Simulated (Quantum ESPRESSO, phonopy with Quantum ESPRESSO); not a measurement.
# Grüneisen parameters and expansion of ZnSe (F-43m), part 6 of 8

Which modes of ZnSe drive its thermal expansion?

Quantum ESPRESSO 7.5; DFT LDA, scalar-relativistic, plane waves, GBRV ultrasoft pseudopotentials.

So far. Step 5 (Born charges and dielectric tensor): The Born charges sum to zero within 0.055 e; the rest is removed before use. Acoustic frequencies in this log differ from zero by the error of the sum rule, which ph.x does not impose. Step 7 (Forces on a displaced cell): At this level the gap is 1.25 eV on the k-mesh of the self-consistent run, which can miss the band edges.

### Step 8. Phonons, V/V0 1

This step: DFT LDA, scalar-relativistic, plane waves, GBRV ultrasoft pseudopotentials (phonopy with Quantum ESPRESSO 4.10.0 / 7.5).

Wall time 3.3 min (8 threads of Arm Neoverse V1, shared host); 26 min of CPU time.

Numbers from this step:

| Item | Value |
| --- | --- |
| point group | -43m |
| highest frequency | 252.3 cm⁻¹ |
| Debye temperature from the second moment | 326 K |
| lowest frequency on the path | 0 cm⁻¹ |
| zero-point energy | 0.05957 eV/cell |
| Γ frequencies | 0, 0, 0, 219.8, 219.8, 219.8 cm⁻¹ (negative: imaginary) |

Phonopy, LO-TO term from ph.x's tensors. Phonon branches along the path, in cm⁻¹:

```tsv
point	branch 1	branch 2	branch 3	branch 4	branch 5	branch 6
Γ	0	0	0	220	220	252
X	68	68	201	207	225	225
U	65	104	180	199	224	236
jump to K	65	104	180	199	224	236
Γ	0	0	0	220	220	252
L	53	53	175	222	222	223
W	83	102	181	189	230	234
X	68	68	201	207	225	225
```

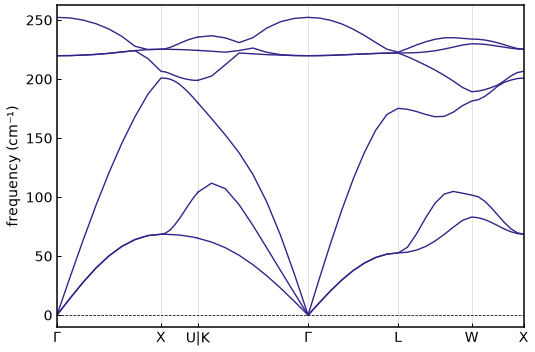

Phonon branches along the path.

Harmonic. Thermo, by row:

```tsv
T (K)	F_vib (meV/atom)	S (J/mol-atom/K)	C_V (J/mol-atom/K)
0	29.78	0	0
50	28.92	4.913	7.981
100	24.24	13.15	16.05
150	15.45	20.53	20.08
200	3.19	26.6	21.97
250	-11.94	31.62	22.97
300	-29.45	35.86	23.54
350	-49	39.52	23.9
400	-70.33	42.73	24.13
450	-93.23	45.58	24.3
500	-117.5	48.15	24.42
550	-143.1	50.48	24.51
600	-169.8	52.61	24.58
650	-197.6	54.58	24.63
700	-226.3	56.41	24.67
750	-256	58.11	24.71
800	-286.6	59.71	24.73
850	-317.9	61.21	24.76
900	-350	62.62	24.78
950	-382.8	63.96	24.79
1000	-416.3	65.23	24.81
```

The modes has structure finer than the step of the table below, so its rows give means over 20 cm⁻¹, whole bins alone (the curve runs from -10 to 269 cm⁻¹). Peaks (cm⁻¹: height): Se 65.6: 0.0232, 223.7: 0.105; Zn 65.6: 0.0279, 167.5: 0.0195, 223.7: 0.0934.

Phonopy on the run's constants, 17x17x17 mesh, Gaussian sigma 2.0 cm⁻¹. Table of modes by wavenumber; means over each step; values in 1/cm⁻¹/cell:

```tsv
wavenumber (cm⁻¹)	Se	Zn
0	6.6e-5	5.7e-5
20	0.00135	0.00116
40	0.00703	0.00672
60	0.0205	0.0233
80	0.0108	0.0131
100	0.00945	0.0107
120	0.00255	0.00246
140	0.00405	0.00417
160	0.00880	0.0114
180	0.00481	0.00668
200	0.00981	0.00641
220	0.0502	0.0446
240	0.0202	0.0190
```

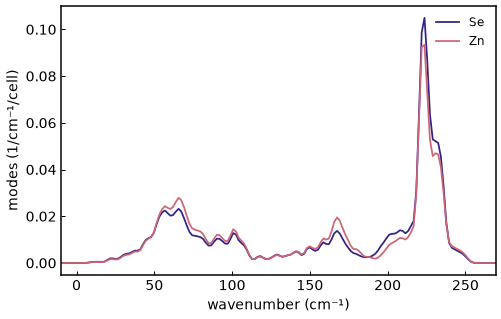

Modes, plotted against wavenumber.

No LO-TO term. The modes at Γ (shares of kinetic energy by element, %):

```tsv
mode	frequency (cm⁻¹)	symmetry	Zn %	Se %
1	0.0	T2	45	55
2	0.0	T2	45	55
3	0.0	T2	45	55
4	219.8	T2	55	45
5	219.8	T2	55	45
6	219.8	T2	55	45
```

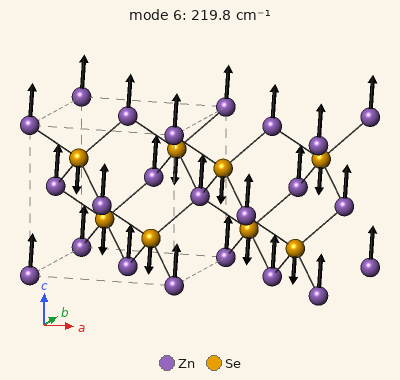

Displacement patterns of mode 6 at Γ; arrows are exaggerated. Bonds to atoms that aren't drawn are left out. 2×1×1 conventional cells are drawn. Some periodic images of atoms are drawn too.

No mode is imaginary beyond numerical noise along the path.

The time given is that of the 2 pw.x runs on displaced cells behind this step, not all of which are shown.

### Step 9. Ground state at this cell, V/V0 1.015

A tight ground state at this cell gives the energy and pressure of this member.

This step: DFT LDA, scalar-relativistic, plane waves, GBRV ultrasoft pseudopotentials (Quantum ESPRESSO 7.5).

System of this step: ZnSe. It takes space group F-43m (No. 216, cubic). Conventional cell: a = 5.591 Å, b = 5.591 Å, c = 5.591 Å, α = 90.00°, β = 90.00°, γ = 90.00°. Nearest to Zn lie 4 Se at 2.42 Å. Se has 4 Zn at 2.42 Å nearest. Farther neighbours and most contacts between anions are not listed.

Contents of scf.in:

```
&CONTROL
  calculation = 'scf'
  prefix      = 'x'
  outdir      = './tmp'
  pseudo_dir  = './pseudo'
  tprnfor     = .true.
  tstress     = .true.
/
&SYSTEM
  ibrav       = 0
  nat         = 2
  ntyp        = 2
  ecutwfc     = 45.0
  ecutrho     = 270.0
  occupations = 'fixed'
  nbnd        = 15
/
&ELECTRONS
  conv_thr         = 1.0d-12
  mixing_beta      = 0.7
  electron_maxstep = 100
/
ATOMIC_SPECIES
 Zn     65.3800  Zn.upf
 Se     78.9710  Se.upf
CELL_PARAMETERS angstrom
     0.000000000    2.795421559    2.795421559
     2.795421559    0.000000000    2.795421559
     2.795421559    2.795421559    0.000000000
ATOMIC_POSITIONS crystal
 Zn     0.000000000   0.000000000   0.000000000
 Se     0.250000000   0.250000000   0.250000000
K_POINTS automatic
 8 8 8 0 0 0
```

Launch:

```console
$ OMP_NUM_THREADS=1 mpirun -n 8 pw.x -nk 8 -in scf.in > scf.out
```

What it wrote:

```text
[banner, memory and clock lines left out]
Program PWSCF v.7.5

     Message from routine setup:
     using ibrav=0 with symmetry is DISCOURAGED, use correct ibrav instead

     G-vector sticks info

     bravais-lattice index     =            0
     lattice parameter (alat)  =       7.4707  a.u.
     unit-cell volume          =     294.8279 (a.u.)^3
     number of atoms/cell      =            2
     number of atomic types    =            2
     number of electrons       =        26.00
[...]
atom    2 type  2   force =    -0.00000000   -0.00000000    0.00000000

     Total force =     0.000000     Total SCF correction =     0.000000

     Computing stress (Cartesian axis) and pressure

          total   stress  (Ry/bohr**3)                   (kbar)     P=       -9.99
  -0.00006792  -0.00000000  -0.00000000           -9.99       -0.00       -0.00
  -0.00000000  -0.00006792   0.00000000           -0.00       -9.99        0.00
  -0.00000000   0.00000000  -0.00006792           -0.00        0.00       -9.99

     XML data file, charge density, pseudopotentials, collected wavefunctions
[key lines of the parts left out:]
!    total energy              =    -504.52616537 Ry
convergence has been achieved in  11 iterations
```

It took 3.7 s on 8 MPI ranks.

At this level the gap is 1.19 eV on the k-mesh of the self-consistent run, which can miss the band edges.

### Step 10. Born charges and dielectric tensor

In a polar crystal the Born charges and ε∞ give the long-range dipole term that a finite supercell misses.

Contents of ph.in:

```
phonons
&INPUTPH
  prefix = 'x'
  outdir = './tmp'
  fildyn = 'x.dyn'
  tr2_ph = 1.0d-18
  epsil  = .true.
/
0.000000000 0.000000000 0.000000000
```

scf.in is that of step 9.

Launch:

```console
$ OMP_NUM_THREADS=1 mpirun -n 8 ph.x -nk 8 -in ph.in > ph.out
```

What it wrote:

```text
[banner, memory and clock lines left out]
Program PHONON v.7.5

     ./tmp/x.save/

     IMPORTANT: XC functional enforced from input :
     Exchange-correlation= PZ
                           (   1   1   0   0   0   0   0)
     Any further DFT definition will be discarded
     Please, verify this is what you really want

     G-vector sticks info

     Reading collected, re-writing distributed wavefunctions in ./tmp/

     Number and degeneracy of irreps per q-point
       N         xq(1)         xq(2)         xq(3)   N irreps
[...]
freq (    1) =      -0.283609 [THz] =      -9.460169 [cm-1]
     freq (    2) =      -0.283609 [THz] =      -9.460169 [cm-1]
     freq (    3) =      -0.283609 [THz] =      -9.460169 [cm-1]
     freq (    4) =       6.417449 [THz] =     214.063073 [cm-1]
     freq (    5) =       6.417449 [THz] =     214.063073 [cm-1]
     freq (    6) =       6.417449 [THz] =     214.063073 [cm-1]
 **************************************************************************

     Mode symmetry, T_d (-43m)  point group:

     freq (   1-   3) =         -9.5  [cm-1]   --> T_2  G_15 P_4   I+R
     freq (   4-   6) =        214.1  [cm-1]   --> T_2  G_15 P_4   I+R
```

Elapsed: 67 s, on 8 MPI ranks.

The Born charges sum to zero within 0.056 e; the rest is removed before use. Acoustic frequencies in this log differ from zero by the error of the sum rule, which ph.x does not impose.

### Step 11. A displaced supercell

One atom (for the harmonic constants) or a pair of atoms (for the cubic ones) is moved by a few hundredths of an ångström; the forces on all atoms give a column of force constants. The threshold is tight because the forces are small.

System of this step: ZnSe. It takes space group Cm (No. 8, monoclinic). Conventional cell: a = 13.695 Å, b = 7.907 Å, c = 7.907 Å, α = 90.00°, β = 125.26°, γ = 90.00°. Nearest to Zn lie 4 Se at 2.40 to 2.44 Å. Zn has 4 Se at 2.42 Å nearest. Nearest to Zn lie 4 Se at 2.42 Å. Nearest to Zn lie 4 Se at 2.42 Å. Farther neighbours and most contacts between anions are not listed.

Contents of disp-00001.in:

```
&CONTROL
  calculation = 'scf'
  prefix      = 'x'
  outdir      = './tmp'
  pseudo_dir  = './pseudo'
  tprnfor     = .true.
  disk_io     = 'none'
/
&SYSTEM
  ibrav       = 0
  nat         = 16
  ntyp        = 2
  ecutwfc     = 45.0
  ecutrho     = 270.0
  occupations = 'fixed'
  nbnd        = 106
/
&ELECTRONS
  conv_thr         = 1.0d-11
  mixing_beta      = 0.7
  electron_maxstep = 100
/
ATOMIC_SPECIES
 Zn     65.3800  Zn.upf
 Se     78.9710  Se.upf
CELL_PARAMETERS angstrom
     0.000000000    5.590843119    5.590843119
     5.590843119    0.000000000    5.590843119
     5.590843119    5.590843119    0.000000000
ATOMIC_POSITIONS crystal
 Zn     0.002529518   0.000000000   0.000000000
 Zn     0.500000000   0.000000000   0.000000000
 Zn     0.000000000   0.500000000   0.000000000
 Zn     0.500000000   0.500000000   0.000000000
 Zn     0.000000000   0.000000000   0.500000000
 Zn     0.500000000   0.000000000   0.500000000
 Zn     0.000000000   0.500000000   0.500000000
 Zn     0.500000000   0.500000000   0.500000000
 Se     0.125000000   0.125000000   0.125000000
 Se     0.625000000   0.125000000   0.125000000
 Se     0.125000000   0.625000000   0.125000000
 Se     0.625000000   0.625000000   0.125000000
 Se     0.125000000   0.125000000   0.625000000
 Se     0.625000000   0.125000000   0.625000000
 Se     0.125000000   0.625000000   0.625000000
 Se     0.625000000   0.625000000   0.625000000
K_POINTS automatic
 3 3 3 0 0 0
```

Launch:

```console
$ OMP_NUM_THREADS=1 mpirun -n 4 pw.x -nk 4 -in disp-00001.in > disp-00001.out
```

What it wrote:

```text
[banner, memory and clock lines left out]
Program PWSCF v.7.5

     Message from routine setup:
     using ibrav=0 with symmetry is DISCOURAGED, use correct ibrav instead

     G-vector sticks info

     bravais-lattice index     =            0
     lattice parameter (alat)  =      14.9414  a.u.
     unit-cell volume          =    2358.6229 (a.u.)^3
     number of atoms/cell      =           16
     number of atomic types    =            2
     number of electrons       =       208.00
[...]
atom    1 type  1   force =    -0.00017560   -0.00370841   -0.00370841
     atom    2 type  1   force =     0.00000344    0.00054207    0.00054207
     atom    3 type  1   force =     0.00027563   -0.00036799    0.00026819
[...]
atom   15 type  2   force =    -0.00003315    0.00000287    0.00000287
     atom   16 type  2   force =     0.00003253    0.00000317    0.00000317

     Total force =     0.006625     Total SCF correction =     0.000010
     Message from routine punch:
     Nothing written, as per user request (disk_io='none')
[key lines of the parts left out:]
!    total energy              =   -4036.20544626 Ry
convergence has been achieved in  13 iterations
```

It took 3.3 min on 4 MPI ranks; 13 min of CPU time.

### Step 12. Phonons, V/V0 1.015

This step: DFT LDA, scalar-relativistic, plane waves, GBRV ultrasoft pseudopotentials (phonopy with Quantum ESPRESSO 4.10.0 / 7.5).

It took 3.4 min on 8 threads; 27 min of CPU time.

No mode is imaginary beyond numerical noise along the path. The highest zone-centre mode (no LO–TO term) moved by -2.5 % for a volume change of +1.5 %.

The time given is that of the 2 pw.x runs on displaced cells behind this step, not all of which are shown.

### Step 13. Self-consistent run, V/V0 0.985

A tight ground state at this cell gives the energy and pressure of this member.

This step: DFT LDA, scalar-relativistic, plane waves, GBRV ultrasoft pseudopotentials (Quantum ESPRESSO 7.5).

System of this step: ZnSe. Symmetry: F-43m, No. 216, cubic system. Conventional cell: a = 5.535 Å, b = 5.535 Å, c = 5.535 Å, α = 90.00°, β = 90.00°, γ = 90.00°. Zn has 4 Se at 2.40 Å nearest. Se has 4 Zn at 2.40 Å nearest. Farther neighbours and most contacts between anions are not listed.

Edit scf.in of step 10 so:

```diff
@@ -26,5 +26,5 @@
 CELL_PARAMETERS angstrom
-     0.000000000    2.795421559    2.795421559
-     2.795421559    0.000000000    2.795421559
-     2.795421559    2.795421559    0.000000000
+     0.000000000    2.767604574    2.767604574
+     2.767604574    0.000000000    2.767604574
+     2.767604574    2.767604574    0.000000000
 ATOMIC_POSITIONS crystal
```

Launch:

```console
$ OMP_NUM_THREADS=1 mpirun -n 8 pw.x -nk 8 -in scf.in > scf.out
```

What it wrote:

```text
[banner, memory and clock lines left out]
Program PWSCF v.7.5

     Message from routine setup:
     using ibrav=0 with symmetry is DISCOURAGED, use correct ibrav instead

     G-vector sticks info

     bravais-lattice index     =            0
     lattice parameter (alat)  =       7.3964  a.u.
     unit-cell volume          =     286.1137 (a.u.)^3
     number of atoms/cell      =            2
     number of atomic types    =            2
     number of electrons       =        26.00
[...]
atom    2 type  2   force =    -0.00000000   -0.00000000    0.00000000

     Total force =     0.000000     Total SCF correction =     0.000000

     Computing stress (Cartesian axis) and pressure

          total   stress  (Ry/bohr**3)                   (kbar)     P=       11.91
   0.00008096  -0.00000000  -0.00000000           11.91       -0.00       -0.00
  -0.00000000   0.00008096   0.00000000           -0.00       11.91        0.00
  -0.00000000   0.00000000   0.00008096           -0.00        0.00       11.91

     XML data file, charge density, pseudopotentials, collected wavefunctions
[key lines of the parts left out:]
!    total energy              =    -504.52595202 Ry
convergence has been achieved in  11 iterations
```

Wall time 3.5 s (8 MPI ranks); 27 s of CPU time.

The run ends at a pressure of 1.19 GPa.

### Step 14. Zone-centre response

In a polar crystal the Born charges and ε∞ give the long-range dipole term that a finite supercell misses.

ph.in is that of step 10.

scf.in is that of step 13.

Launch:

```console
$ OMP_NUM_THREADS=1 mpirun -n 8 ph.x -nk 8 -in ph.in > ph.out
```

What it wrote:

```text
[banner, memory and clock lines left out]
Program PHONON v.7.5

     ./tmp/x.save/

     IMPORTANT: XC functional enforced from input :
     Exchange-correlation= PZ
                           (   1   1   0   0   0   0   0)
     Any further DFT definition will be discarded
     Please, verify this is what you really want

     G-vector sticks info

     Reading collected, re-writing distributed wavefunctions in ./tmp/

     Number and degeneracy of irreps per q-point
       N         xq(1)         xq(2)         xq(3)   N irreps
[...]
freq (    1) =      -0.228225 [THz] =      -7.612771 [cm-1]
     freq (    2) =      -0.228225 [THz] =      -7.612771 [cm-1]
     freq (    3) =      -0.228225 [THz] =      -7.612771 [cm-1]
     freq (    4) =       6.754596 [THz] =     225.309060 [cm-1]
     freq (    5) =       6.754596 [THz] =     225.309060 [cm-1]
     freq (    6) =       6.754596 [THz] =     225.309060 [cm-1]
 **************************************************************************

     Mode symmetry, T_d (-43m)  point group:

     freq (   1-   3) =         -7.6  [cm-1]   --> T_2  G_15 P_4   I+R
     freq (   4-   6) =        225.3  [cm-1]   --> T_2  G_15 P_4   I+R
```

It took 66 s on 8 MPI ranks; 8.7 min of CPU time.

The Born charges sum to zero within 0.054 e; the rest is removed before use. Acoustic frequencies in this log differ from zero by the error of the sum rule, which ph.x does not impose.

### Step 15. A displaced supercell

One atom (for the harmonic constants) or a pair of atoms (for the cubic ones) is moved by a few hundredths of an ångström; the forces on all atoms give a column of force constants. The threshold is tight because the forces are small.

System of this step: ZnSe. Symmetry: Cm, No. 8, monoclinic system. The conventional cell has a = 13.558 Å, b = 7.828 Å, c = 7.828 Å, α = 90.00°, β = 125.26°, γ = 90.00°. Nearest to Zn lie 4 Se at 2.38 to 2.41 Å. Nearest to Zn lie 4 Se at 2.40 Å. Zn has 4 Se at 2.40 Å nearest. Nearest to Zn lie 4 Se at 2.40 Å. Farther neighbours and most contacts between anions are not listed.

Edit disp-00001.in of step 11 so:

```diff
@@ -26,7 +26,7 @@
 CELL_PARAMETERS angstrom
-     0.000000000    5.590843119    5.590843119
-     5.590843119    0.000000000    5.590843119
-     5.590843119    5.590843119    0.000000000
+     0.000000000    5.535209148    5.535209148
+     5.535209148    0.000000000    5.535209148
+     5.535209148    5.535209148    0.000000000
 ATOMIC_POSITIONS crystal
- Zn     0.002529518   0.000000000   0.000000000
+ Zn     0.002554942   0.000000000   0.000000000
  Zn     0.500000000   0.000000000   0.000000000
```

Launch:

```console
$ OMP_NUM_THREADS=1 mpirun -n 4 pw.x -nk 4 -in disp-00001.in > disp-00001.out
```

What it wrote:

```text
[banner, memory and clock lines left out]
Program PWSCF v.7.5

     Message from routine setup:
     using ibrav=0 with symmetry is DISCOURAGED, use correct ibrav instead

     G-vector sticks info

     bravais-lattice index     =            0
     lattice parameter (alat)  =      14.7927  a.u.
     unit-cell volume          =    2288.9099 (a.u.)^3
     number of atoms/cell      =           16
     number of atomic types    =            2
     number of electrons       =       208.00
[...]
atom    1 type  1   force =    -0.00019295   -0.00409138   -0.00409138
     atom    2 type  1   force =     0.00000403    0.00054992    0.00054992
     atom    3 type  1   force =     0.00027786   -0.00036362    0.00027156
[...]
atom   15 type  2   force =    -0.00003515    0.00000218    0.00000218
     atom   16 type  2   force =     0.00003456    0.00000245    0.00000245

     Total force =     0.007374     Total SCF correction =     0.000004
     Message from routine punch:
     Nothing written, as per user request (disk_io='none')
[key lines of the parts left out:]
!    total energy              =   -4036.20349585 Ry
convergence has been achieved in  13 iterations
```

Wall time 3.2 min (4 MPI ranks).

### Step 16. Lattice dynamics at this volume, V/V0 0.985

This step: DFT LDA, scalar-relativistic, plane waves, GBRV ultrasoft pseudopotentials (phonopy with Quantum ESPRESSO 4.10.0 / 7.5).

It took 3.5 min on 8 threads; 27 min of CPU time.

Phonopy, LO-TO term from ph.x's tensors. The phonon branches at the labelled points (cm⁻¹):

```tsv
point	branch 1	branch 2	branch 3	branch 4	branch 5	branch 6
Γ	0	0	0	226	226	257
X	67	67	205	210	232	232
U	63	103	184	204	231	242
jump to K	63	103	184	204	231	242
Γ	0	0	0	226	226	257
L	51	51	177	228	228	229
W	82	100	186	193	237	241
X	67	67	205	210	232	232
```

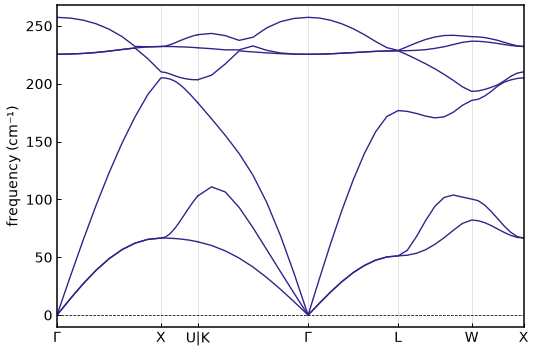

Phonon branches along the path.

No mode is imaginary beyond numerical noise along the path. The highest zone-centre mode (no LO–TO term) moved by +2.6 % for a volume change of -1.5 %.

The time given is that of the 2 pw.x runs on displaced cells behind this step, not all of which are shown.

### Step 17. Self-consistent run, V/V0 1.03

A tight ground state at this cell gives the energy and pressure of this member.

This step: DFT LDA, scalar-relativistic, plane waves, GBRV ultrasoft pseudopotentials (Quantum ESPRESSO 7.5).

System of this step: ZnSe. The structure is cubic, space group F-43m (No. 216). Conventional cell: a = 5.618 Å, b = 5.618 Å, c = 5.618 Å, α = 90.00°, β = 90.00°, γ = 90.00°. Zn has 4 Se at 2.43 Å nearest. Nearest to Se lie 4 Zn at 2.43 Å. Farther neighbours and most contacts between anions are not listed.

Edit scf.in of step 14 so:

```diff
@@ -26,5 +26,5 @@
 CELL_PARAMETERS angstrom
-     0.000000000    2.767604574    2.767604574
-     2.767604574    0.000000000    2.767604574
-     2.767604574    2.767604574    0.000000000
+     0.000000000    2.809124825    2.809124825
+     2.809124825    0.000000000    2.809124825
+     2.809124825    2.809124825    0.000000000
 ATOMIC_POSITIONS crystal
```

Launch:

```console
$ OMP_NUM_THREADS=1 mpirun -n 8 pw.x -nk 8 -in scf.in > scf.out
```

What it wrote:

```text
[banner, memory and clock lines left out]
Program PWSCF v.7.5

     Message from routine setup:
     using ibrav=0 with symmetry is DISCOURAGED, use correct ibrav instead

     G-vector sticks info

     bravais-lattice index     =            0
     lattice parameter (alat)  =       7.5073  a.u.
     unit-cell volume          =     299.1849 (a.u.)^3
     number of atoms/cell      =            2
     number of atomic types    =            2
     number of electrons       =        26.00
[...]
atom    2 type  2   force =    -0.00000000   -0.00000000    0.00000000

     Total force =     0.000000     Total SCF correction =     0.000000

     Computing stress (Cartesian axis) and pressure

          total   stress  (Ry/bohr**3)                   (kbar)     P=      -19.65
  -0.00013360   0.00000000   0.00000000          -19.65        0.00        0.00
   0.00000000  -0.00013360   0.00000000            0.00      -19.65        0.00
   0.00000000   0.00000000  -0.00013360            0.00        0.00      -19.65

     XML data file, charge density, pseudopotentials, collected wavefunctions
[key lines of the parts left out:]
!    total energy              =    -504.52581922 Ry
convergence has been achieved in  11 iterations
```

Wall time 5 s (8 MPI ranks).

The run ends at a pressure of -1.96 GPa.

(Continued in part 7 of 8.)

[Logs are printed without paths, hosts, clocks, repeated set-up lines and the standing remarks that a program may print on its own settings, such as how far it seeks lower states.]

[Hosts, paths, dates, database ids (printed as entryN), source tags and the programs' standing remarks are cut or masked in the printed files.]

[A step with changed settings may run another functional than the one named; its input shows which.]

[Pressures of single members of a volume series are the stress at the run's cutoff; with an incomplete basis they can lie off −dE/dV of the same runs, and they are not shown converged.]
